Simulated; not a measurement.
Gd2CuO4, space group I4/mmm: site moment.

Method: LDA with U = 6 eV on Gd f and U = 6 eV on Cu d; plane-wave spin-polarised DFT, collinear, default PAW files, self-consistent single point. Run with cutoff 420 eV, 10×10×10 k-mesh, Fermi-Dirac occupations, smearing width 0.05 eV, search for lower states off, initial order ferro +++, supercell matrix ([1, 0, 0], [0, 1, 0], [0, 0, 1]), start orbitals matrices of the lowest run, PAW set soft 2, starting moments 7 7 1 0 0 0 0 μB. The run is spin-polarised, with a total moment of 13.98 μB a cell. The program's warnings: filled band counts differ across k points and symmetry narrowed by occupation matrices. Functional: LDA with U = 6 eV on Gd f and U = 6 eV on Cu d. The state is ferromagnetic and need not be the lowest. The cell is a database entry; whether it is the phase that this substance takes at low temperature was not checked, so the results belong to this structure alone. The program's own search for lower states was off in the run that this rests on. This state has no gap, for one spin at least. Whether the real crystal is a metal was not checked: correlation or a distortion that this level or cell lacks can open a gap in such compounds, and a U can create order in a metal. The 4f shell is half filled, so it carries no orbital moment to first order.

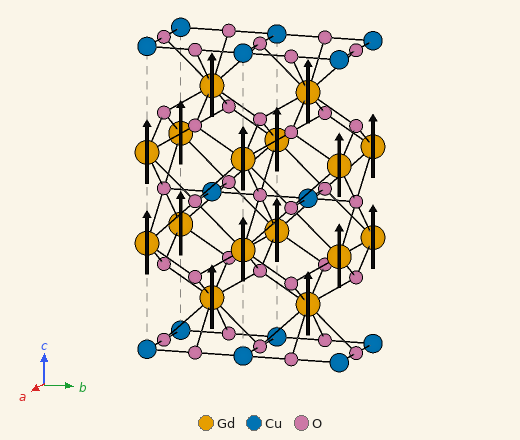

Site moment as arrows, the longest 6.84 μB. Up and down stand for the sign. Arrows give size and sign along the axis of quantisation, drawn up and down the page. 1×2×1 conventional cells are drawn. Some periodic images of atoms are drawn too.

What are the main numbers here, and why do they look so?

By Hund's rule a half-filled 4f shell holds seven parallel spins, so Gd carries about 7 μB. The site moments add up to 13.57 μB, near the cell's 13.98 μB; the rest lies between the atoms. Symmetry leaves 4 kinds of site among the 7 atoms, and equivalent atoms carry values of equal size. Of the site moment by atom, the largest in size is 6.84 μB, on Gd1.

Site moment by atom:

| atom | site moment (μB) |
| --- | --- |
| Gd1 | 6.84 |
| Gd2 | 6.84 |
| Cu3 | 0.00 |
| O4 | -0.03 |
| O5 | -0.03 |
| O6 | -0.02 |
| O7 | -0.02 |

The run (SCF, LDA+U, spin-polarised, Gd2CuO4, 7 atoms, k-mesh 10×10×10, cutoff 420 eV) took 2 min on 4 threads of Arm Neoverse N1, shared host.

[Hosts, paths, dates, database ids (printed as entryN), source tags and the programs' standing remarks are cut or masked in the printed files.]

[Where a cell is said to come from a database of computed structures, the database is the Materials Project.]
